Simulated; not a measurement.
**7Li NMR of paramagnetic LiVNiO4**

Aim: the shifts that the unpaired electrons of Ni give to the NMR lines of 7Li, 17O and 51V in LiVNiO4 at 320 K.

Main program and level: unnamed code; DFT, PBEsol+U, plane-wave PAW, default files (PAW set soft_2), collinear spin, scalar-relativistic.

## Step 1: The starting structure

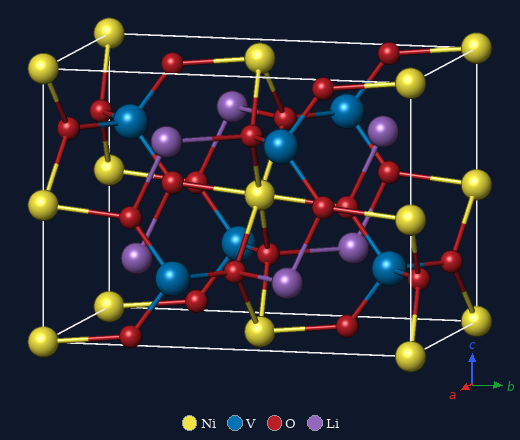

Start, viewed slightly off an axis; nickel yellow, vanadium blue, oxygen red, lithium purple. This picture shows the conventional cell, with its axes. Some periodic images of atoms are drawn too.

As a file:

```cif
data_structure
_symmetry_space_group_name_H-M 'Cmcm'
_symmetry_Int_Tables_number 63
_cell_length_a 5.6610
_cell_length_b 8.6376
_cell_length_c 6.2651
_cell_angle_alpha 90.000
_cell_angle_beta 90.000
_cell_angle_gamma 90.000
_cell_volume 306.35
loop_
_atom_site_label
_atom_site_type_symbol
_atom_site_symmetry_multiplicity
_atom_site_Wyckoff_symbol
_atom_site_fract_x
_atom_site_fract_y
_atom_site_fract_z
_atom_site_occupancy
Ni1 Ni 4 a 0.00000 0.00000 0.00000 1
V1 V 4 c 0.50000 0.14767 0.75000 1
O1 O 8 g 0.74676 0.02284 0.75000 1
O2 O 8 f 0.50000 0.26230 0.53257 1
Li1 Li 4 c 0.50000 0.16458 0.25000 1
```

The cell is a computed entry of the Materials Project; it need not be the form that is stable at ambient conditions. The atoms were relaxed beforehand at this level of theory at fixed cell, with all moments parallel.

## Step 2: The ferromagnetic state

The hyperfine field is read from the state with all Ni moments parallel, which stands for the saturated paramagnet. A Hubbard U holds the open shell closer to the ion than the plain functional does, which changes how much spin reaches the ligands.

input.yaml reads:

```yaml
crystal:
  lattice:
    - [2.8305042066, -4.3187980186, 0.0]
    - [2.8305042066, 4.3187980186, 0.0]
    - [0.0, 0.0, 6.26506]
  atoms:
    - { symbol: Ni, position: [0.0, 0.0, 0.0], spin: 2.0 }
    - { symbol: Ni, position: [0.0, 0.0, 0.5], spin: 2.0 }
    - { symbol: V, position: [0.3523268951, 0.6476731049, 0.75] }
    - { symbol: V, position: [0.6476731049, 0.3523268951, 0.25] }
    - { symbol: O, position: [0.7239196963, 0.7696090441, 0.75] }
    - { symbol: O, position: [0.7696090441, 0.7239196963, 0.25] }
    - { symbol: O, position: [0.2303909559, 0.2760803037, 0.75] }
    - { symbol: O, position: [0.2760803037, 0.2303909559, 0.25] }
    - { symbol: O, position: [0.2376969382, 0.7623030618, 0.5325718888] }
    - { symbol: O, position: [0.2376969382, 0.7623030618, 0.9674281112] }
    - { symbol: O, position: [0.7623030618, 0.2376969382, 0.4674281112] }
    - { symbol: O, position: [0.7623030618, 0.2376969382, 0.0325718888] }
    - { symbol: Li, position: [0.3354237928, 0.6645762072, 0.25] }
    - { symbol: Li, position: [0.6645762072, 0.3354237928, 0.75] }
magnetization:
  spin_polarized: true
kpoints:
  mp_grid: { grid: [5, 5, 4] }
scf:
  lower_state_search: "off"
  occupations: { method: fermi_dirac, width: 0.02 }
hamiltonian:
  xc: pbesol
  hubbard: [{ species: Ni, l: d, u_eff: 5 }]
output:
  efg:
    contact_densities: true
    quadrupole_moments_barn: { Ni: 0.162, V: -0.052, O: -0.02558, Li: -0.0401 }
  forces: false
  write_density: true
  write_potential: true
  elf: true
  volumetric_format: npy
```

Run with:

```bash
dft run input.yaml --threads 4 --pin off --max-ram 8192MiB --backend cpu --events-out ev --progress --plain --runs-dir out
```

Numbers of over 12 decimals in the logs are rounded to 6 here.

What it wrote:

```text
[a pick of lines, long numbers rounded; other set-up, energy and force rows are left out]
Functional definition: PBEsol
Crystal: 14 atoms, lattice volume = 153.173 Å³
Basis set: ecut = 420 eV, 3023 PW (Γ)
Symmetry: 8 space group operations
Magnetic group: BNS 63.457 (UNI 555), of the structure as read, at distance tolerance 5.4e-5 Å
k-points: 27 of 100
Functional: x = pbesol(κ = 0.804, μ = 0.123457), c = pbesol(β = 0.046)
SCF iter   1: F=—  HF=-22289.390645 eV  |F-HF|=—  |Δ(HF+E_count)|=         —  Δρ=2.54e-1 (↑7.20e-2 ↓2.54e-1)  dr2=1.20e2  dr2_m=1.36e1  M=1.057 μB ∫|m|=1.115 μB  β_m=0.30  ethr=3.10e-3  ⟨swp⟩=6.0  Hψ=13676  notcnv=0  defer=17
preconditioner: auto → Kerker (q_TF=auto, 2.605 Å⁻¹)  [metal: Δε(μ)=0.010 eV  Ē_g=10.827 eV  σ=0.020 eV  W_gap=0.12  n_scr=44 (ndim 8)  ℏωp=26.8 eV  f_vac=0.000  D(μ)=11.30/eV (n_scr^D=120)]
SCF iter   2: F=—  HF=-22274.870087 eV  |F-HF|=—  |Δ(HF+E_count)|=    1.45e1  Δρ=5.05e-2 (↑4.65e-2 ↓5.05e-2)  dr2=5.42e0  dr2_m=8.55e-1  M=4.000 μB ∫|m|=4.065 μB  β_m=0.30  ethr=3.10e-3  ⟨swp⟩=3.7  Hψ=9401  notcnv=0  defer=540
preconditioner: auto → Resta (q_TF=auto, 2.605 Å⁻¹)  ε∞=7.6  [insulator: Δε(μ)=0.452 eV  Ē_g=10.436 eV  σ=0.020 eV  W_gap=1.00  n_scr=44 (ndim 8)  ℏωp=26.8 eV  f_vac=0.000  D(μ)=0.00/eV (n_scr^D=0)  ε∞_Penn≈7.6]
SCF iter   3: F=—  HF=-22275.140182 eV  |F-HF|=—  |Δ(HF+E_count)|=   2.70e-1  Δρ=3.59e-2 (↑2.46e-2 ↓3.59e-2)  dr2=1.88e0  dr2_m=5.83e-1  M=4.000 μB ∫|m|=4.061 μB  β_m=0.30  ethr=3.10e-3  ⟨swp⟩=2.2  Hψ=7844  notcnv=0  defer=557
SCF iter   4: F=—  HF=-22275.784420 eV  |F-HF|=—  |Δ(HF+E_count)|=   6.44e-1  Δρ=2.16e-2 (↑1.00e-2 ↓2.16e-2)  dr2=4.71e-1  dr2_m=2.52e-1  M=4.000 μB ∫|m|=4.066 μB  β_m=0.30  ethr=1.62e-3  ⟨swp⟩=2.5  Hψ=7316  notcnv=0  defer=644
SCF iter   5: F=—  HF=-22276.377131 eV  |F-HF|=—  |Δ(HF+E_count)|=   5.93e-1  Δρ=1.59e-2 (↑9.07e-3 ↓1.59e-2)  dr2=3.09e-1  dr2_m=1.17e-1  M=4.000 μB ∫|m|=4.080 μB  β_m=0.61  ethr=4.06e-4  ⟨swp⟩=2.8  Hψ=5584  notcnv=0  defer=644
SCF iter   6: F=—  HF=-22277.107868 eV  |F-HF|=—  |Δ(HF+E_count)|=   7.31e-1  Δρ=1.01e-2 (↑3.86e-3 ↓1.01e-2)  dr2=1.46e-1  dr2_m=3.90e-2  M=4.000 μB ∫|m|=4.087 μB  β_m=0.80  ethr=2.66e-4  ⟨swp⟩=2.9  Hψ=5929  notcnv=0  defer=630
SCF iter   7: F=—  HF=-22277.360378 eV  |F-HF|=—  |Δ(HF+E_count)|=   2.53e-1  Δρ=6.58e-3 (↑3.06e-3 ↓6.58e-3)  dr2=1.09e-1  dr2_m=5.28e-3  M=4.000 μB ∫|m|=4.088 μB  β_m=0.76  ethr=1.26e-4  ⟨swp⟩=3.0  Hψ=7087  notcnv=0  defer=562
SCF iter   8: F=—  HF=-22277.337977 eV  |F-HF|=—  |Δ(HF+E_count)|=   2.24e-2  Δρ=1.95e-3 (↑1.78e-3 ↓1.95e-3)  dr2=2.26e-2  dr2_m=8.54e-4  M=4.000 μB ∫|m|=4.082 μB  β_m=0.63  ethr=9.37e-5  ⟨swp⟩=2.6  Hψ=5783  notcnv=0  defer=562
SCF iter   9: F=—  HF=-22277.335847 eV  |F-HF|=—  |Δ(HF+E_count)|=   2.13e-3  Δρ=1.04e-3 (↑6.02e-4 ↓1.04e-3)  dr2=3.59e-3  dr2_m=3.16e-4  M=4.000 μB ∫|m|=4.081 μB  β_m=0.69  ethr=1.95e-5  ⟨swp⟩=2.4  Hψ=5343  notcnv=0  defer=563
SCF iter  10: F=—  HF=-22277.336330 eV  |F-HF|=—  |Δ(HF+E_count)|=   4.83e-4  Δρ=4.66e-4 (↑3.40e-4 ↓4.66e-4)  dr2=6.56e-4  dr2_m=2.30e-5  M=4.000 μB ∫|m|=4.079 μB  β_m=0.69  ethr=3.09e-6  ⟨swp⟩=2.1  Hψ=5575  notcnv=0  defer=563
SCF iter  11: F=—  HF=-22277.336384 eV  |F-HF|=—  |Δ(HF+E_count)|=   5.42e-5  Δρ=4.16e-4 (↑1.06e-4 ↓4.16e-4)  dr2=3.10e-4  dr2_m=4.57e-5  M=4.000 μB ∫|m|=4.078 μB  β_m=0.66  ethr=5.65e-7  ⟨swp⟩=2.3  Hψ=5595  notcnv=0  defer=558
SCF iter  12: F=—  HF=-22277.336354 eV  |F-HF|=—  |Δ(HF+E_count)|=   3.03e-5  Δρ=1.59e-4 (↑2.87e-5 ↓1.59e-4)  dr2=3.81e-5  dr2_m=9.04e-6  M=4.000 μB ∫|m|=4.079 μB  β_m=0.83  ethr=2.67e-7  ⟨swp⟩=2.0  Hψ=5042  notcnv=0  defer=558
SCF iter  13: F=—  HF=-22277.336367 eV  |F-HF|=—  |Δ(HF+E_count)|=   1.33e-5  Δρ=5.46e-5 (↑2.08e-5 ↓5.46e-5)  dr2=2.20e-6  dr2_m=9.34e-7  M=4.000 μB ∫|m|=4.079 μB  β_m=0.92  ethr=3.28e-8  ⟨swp⟩=2.1  Hψ=5367  notcnv=0  defer=554
SCF iter  14: F=—  HF=-22277.336383 eV  |F-HF|=—  |Δ(HF+E_count)|=   1.53e-5  Δρ=3.82e-5 (↑1.34e-5 ↓3.82e-5)  dr2=9.46e-7  dr2_m=4.39e-7  M=4.000 μB ∫|m|=4.079 μB  β_m=0.96  ethr=1.90e-9  ⟨swp⟩=2.4  Hψ=6423  notcnv=0  defer=554
SCF iter  15: F=—  HF=-22277.336392 eV  |F-HF|=—  |Δ(HF+E_count)|=   9.03e-6  Δρ=2.77e-5 (↑1.04e-5 ↓2.77e-5)  dr2=8.63e-7  dr2_m=2.00e-7  M=4.000 μB ∫|m|=4.079 μB  β_m=0.98  ethr=8.15e-10  ⟨swp⟩=2.5  Hψ=6729  notcnv=0  defer=554
SCF iter  16: F=—  HF=-22277.336400 eV  |F-HF|=—  |Δ(HF+E_count)|=   8.28e-6  Δρ=3.07e-5 (↑2.19e-5 ↓3.07e-5)  dr2=2.55e-6  dr2_m=5.59e-8  M=4.000 μB ∫|m|=4.079 μB  β_m=0.77  ethr=7.44e-10  ⟨swp⟩=2.5  Hψ=6969  notcnv=0  defer=554
SCF iter  17: F=—  HF=-22277.336400 eV  |F-HF|=—  |Δ(HF+E_count)|=   3.13e-7  Δρ=9.07e-6 (↑7.38e-6 ↓9.07e-6)  dr2=3.54e-7  dr2_m=1.43e-8  M=4.000 μB ∫|m|=4.079 μB  β_m=0.75  ethr=7.44e-10  ⟨swp⟩=2.0  Hψ=6573  notcnv=0  defer=554
SCF iter  18: F=—  HF=-22277.336400 eV  |F-HF|=—  |Δ(HF+E_count)|=   9.40e-8  Δρ=1.10e-5 (↑9.77e-6 ↓1.10e-5)  dr2=6.85e-7  dr2_m=6.96e-9  M=4.000 μB ∫|m|=4.079 μB  β_m=0.58  ethr=3.05e-10  ⟨swp⟩=2.0  Hψ=5923  notcnv=0  defer=554
SCF iter  19: F=-22277.336400 eV  HF=-22277.336400 eV  |F-HF|=4.37e-8  |Δ(HF+E_count)|=   6.35e-8  Δρ=4.46e-6 (↑2.83e-6 ↓4.46e-6)  dr2=5.84e-8  dr2_m=3.85e-9  M=4.000 μB ∫|m|=4.079 μB  ethr=8.62e-11  ⟨swp⟩=7.9  Hψ=14712  notcnv=0
SCF 1 converged in 19 iterations: F = -22277.336400 eV  dr2 = 5.84e-8
SCF converged after 19 iterations
Magnetization: 4.0000 μB (60.0000 up, 56.0000 down)
Absolute magnetization: 4.0745 μB (∫|ρ↑−ρ↓|, with the PAW one-centre terms)
Per-site moments (μB) at R_I (Å): [(1.682862, 0.851089), (1.682862, 0.851089), (0.040066, 0.694660), (0.040066, 0.694660), (0.048836, 0.727917), (0.048836, 0.727917), (0.048836, 0.727917), (0.048836, 0.727917), (0.033695, 0.694660), (0.033695, 0.694660), (0.033695, 0.694660), (0.033695, 0.694660), (0.000479874, 0.809028), (0.000479874, 0.809028)]
Free energy (F): -22277.336400 eV
Fermi energy:    7.631124 eV
--- PAW observables at the nuclei: V_zz in 10²¹ V/m², potentials from the cell's mean, atoms counted from 1 ---
  atom   1  Ni V_zz =    -1.609225   η = 0.2547   by run symmetry: allowed   C_q = -6.3036 MHz
            electrostatic potential = -3564.535310 V   contact ρ = 130109.209538 e/Å³   contact ρ_s (e/Å³): all electrons -2.213939, valence +2.909667
  atom   2  Ni V_zz =    -1.609225   η = 0.2547   by run symmetry: allowed   C_q = -6.3036 MHz
            electrostatic potential = -3564.535310 V   contact ρ = 130109.209538 e/Å³   contact ρ_s (e/Å³): all electrons -2.213939, valence +2.909667
  atom   3  V  V_zz =    -1.214976   η = 0.0114   by run symmetry: allowed   C_q = +1.5277 MHz
            electrostatic potential = -2687.307030 V   contact ρ = 65856.886498 e/Å³   contact ρ_s (e/Å³): all electrons +0.188384, valence +0.283905
  atom   4  V  V_zz =    -1.214976   η = 0.0114   by run symmetry: allowed   C_q = +1.5277 MHz
            electrostatic potential = -2687.307030 V   contact ρ = 65856.886498 e/Å³   contact ρ_s (e/Å³): all electrons +0.188384, valence +0.283905
  atom   5  O  V_zz =    +2.464198   η = 0.9303   by run symmetry: allowed   C_q = -1.5242 MHz
            electrostatic potential = -621.343725 V   contact ρ = 2144.291738 e/Å³   contact ρ_s (e/Å³): all electrons +0.696208, valence +0.769707
  atom   6  O  V_zz =    +2.464198   η = 0.9303   by run symmetry: allowed   C_q = -1.5242 MHz
            electrostatic potential = -621.343725 V   contact ρ = 2144.291738 e/Å³   contact ρ_s (e/Å³): all electrons +0.696208, valence +0.769707
  atom   7  O  V_zz =    +2.464198   η = 0.9303   by run symmetry: allowed   C_q = -1.5242 MHz
            electrostatic potential = -621.343725 V   contact ρ = 2144.291738 e/Å³   contact ρ_s (e/Å³): all electrons +0.696208, valence +0.769707
  atom   8  O  V_zz =    +2.464198   η = 0.9303   by run symmetry: allowed   C_q = -1.5242 MHz
            electrostatic potential = -621.343725 V   contact ρ = 2144.291738 e/Å³   contact ρ_s (e/Å³): all electrons +0.696208, valence +0.769707
  atom   9  O  V_zz =    +2.543314   η = 0.1629   by run symmetry: allowed   C_q = -1.5731 MHz
            electrostatic potential = -621.472048 V   contact ρ = 2145.028148 e/Å³   contact ρ_s (e/Å³): all electrons +0.390171, valence +0.445467
  atom  10  O  V_zz =    +2.543314   η = 0.1629   by run symmetry: allowed   C_q = -1.5731 MHz
            electrostatic potential = -621.472048 V   contact ρ = 2145.028148 e/Å³   contact ρ_s (e/Å³): all electrons +0.390171, valence +0.445467
  atom  11  O  V_zz =    +2.543314   η = 0.1629   by run symmetry: allowed   C_q = -1.5731 MHz
            electrostatic potential = -621.472048 V   contact ρ = 2145.028148 e/Å³   contact ρ_s (e/Å³): all electrons +0.390171, valence +0.445467
  atom  12  O  V_zz =    +2.543314   η = 0.1629   by run symmetry: allowed   C_q = -1.5731 MHz
            electrostatic potential = -621.472048 V   contact ρ = 2145.028148 e/Å³   contact ρ_s (e/Å³): all electrons +0.390171, valence +0.445467
  atom  13  Li V_zz =    -0.142496   η = 0.2737   by run symmetry: allowed   C_q = +0.1382 MHz
            electrostatic potential = -169.630120 V   contact ρ = 92.951125 e/Å³   contact ρ_s (e/Å³): all electrons +0.000583, valence +0.000621
  atom  14  Li V_zz =    -0.142496   η = 0.2737   by run symmetry: allowed   C_q = +0.1382 MHz
            electrostatic potential = -169.630120 V   contact ρ = 92.951125 e/Å³   contact ρ_s (e/Å³): all electrons +0.000583, valence +0.000621
--- Band table (eV; the first three rows and the last of 54) ---
  k-point 0 ↑: bands = ["-97.0689", "-97.0686", "-57.6163", "-57.6109", "-57.5578", "-57.5571", "-57.5567", "-57.5548", "-57.3734", "-57.3732", "-36.2571", "-36.2569", "-31.5306", "-31.5262", "-31.4970", "-31.4945", "-31.3163", "-31.3159", "-11.0698", "-10.3334", "-10.2445", "-10.0619", "-10.0339", "-9.9890", "-9.9487", "-9.8018", "0.6188", "0.7657", "0.7899", "0.9715", "0.9797", "1.3910", "1.4358", "1.5420", "1.9377 [...]
  k-point 1 ↑: bands = ["-97.0688", "-97.0686", "-57.6155", "-57.6117", "-57.5577", "-57.5572", "-57.5565", "-57.5551", "-57.3734", "-57.3732", "-36.2571", "-36.2570", "-31.5299", "-31.5268", "-31.4966", "-31.4949", "-31.3162", "-31.3160", "-10.9988", "-10.5481", "-10.0954", "-10.0581", "-10.0383", "-9.9931", "-9.9356", "-9.8232", "0.6580", "0.7775", "0.7916", "0.9193", "1.1184", "1.4901", "1.5116", "1.5931", "1.8931 [...]
  k-point 2 ↑: bands = ["-97.0687", "-97.0687", "-57.6136", "-57.6136", "-57.5575", "-57.5575", "-57.5558", "-57.5558", "-57.3733", "-57.3733", "-36.2570", "-36.2570", "-31.5283", "-31.5283", "-31.4958", "-31.4958", "-31.3161", "-31.3161", "-10.8061", "-10.8061", "-10.0485", "-10.0485", "-10.0130", "-10.0130", "-9.8816", "-9.8816", "0.7339", "0.7339", "0.8274", "0.8274", "1.5153", "1.5153", "1.6275", "1.6275", "1.744 [...]
  k-point 26 ↓: bands = ["-94.9065", "-94.9065", "-57.3130", "-57.3130", "-55.4801", "-55.4801", "-55.4554", "-55.4554", "-55.4512", "-55.4512", "-36.2565", "-36.2565", "-31.4501", "-31.4501", "-31.4356", "-31.4356", "-31.2750", "-31.2750", "-10.4689", "-10.4689", "-10.1101", "-10.1101", "-9.8875", "-9.8875", "-9.8249", "-9.8249", "1.4932", "1.4932", "1.8337", "1.8337", "2.2814", "2.2814", "2.3735", "2.3735", "2.9860 [...]
Occupation matrices written to <dir>
```

Run time: 22 s. Hardware: 4 threads of Arm Neoverse V2, shared host; peak memory 0.99 GiB.

The cell holds 4.00 μB on 2 Ni, so S = 1.00. The contact field is B = (2μ₀/3) μB ρ_s, 7.769 T for 1 e/Å³, and A_iso = γB/(2πS) sums over all ions. The valence part leaves out the polarisation of the shells that the files keep in the core (H has none; for Li and Na most or all inner electrons count as valence):

| site | atom | atoms in cell | links to Ni | field (T) | valence part (T) | A_iso (MHz) |
| --- | --- | --- | --- | --- | --- | --- |
| Li | 13 | 2 | 6 Ni through links of 110 to 112° (6) | 0.00453 | 0.00482 | 0.0749 |
| O(1) | 5 | 4 | bonded to 2 Ni at 2.13 Å | 5.41 | 5.98 | -31.2 |
| O(2) | 9 | 4 | bonded to 1 Ni at 2.06 Å | 3.03 | 3.46 | -17.5 |
| V | 3 | 2 | 6 Ni through links of 126 to 132° (6) | 1.46 | 2.21 | 16.4 |

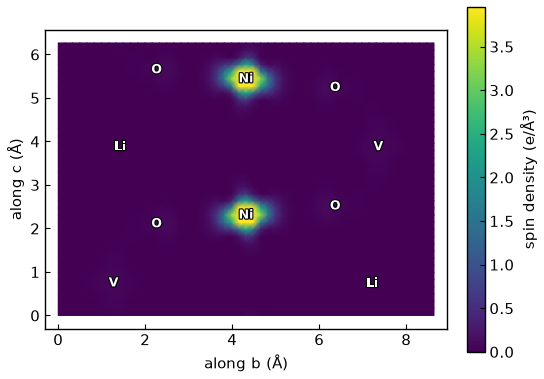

Spin density in the bc plane of the conventional cell at fractional x = 0.000, with atoms of Ni and V and O and Li within 0.2 Å of it. The map starts off the cell's origin, so that atoms lie inside it.

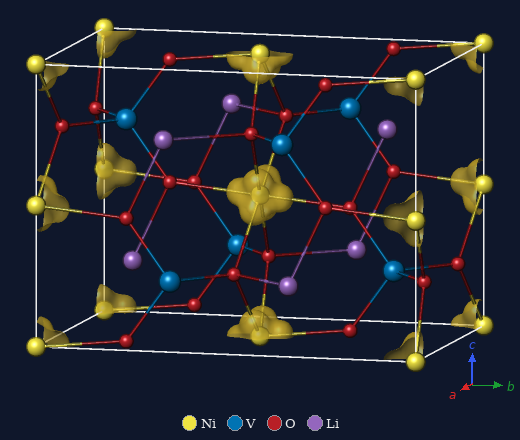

Surface of spin density = 0.39 e/Å³, which holds about 70 % of the integral of its size.

(Part 1 of 2 ends here.)

[Logs are printed without paths, hosts, clocks, repeated set-up lines and the standing remarks that a program may print on its own settings, such as how far it seeks lower states.]

[Hosts, paths, dates, database ids (printed as entryN), source tags and the programs' standing remarks are cut or masked in the printed files.]
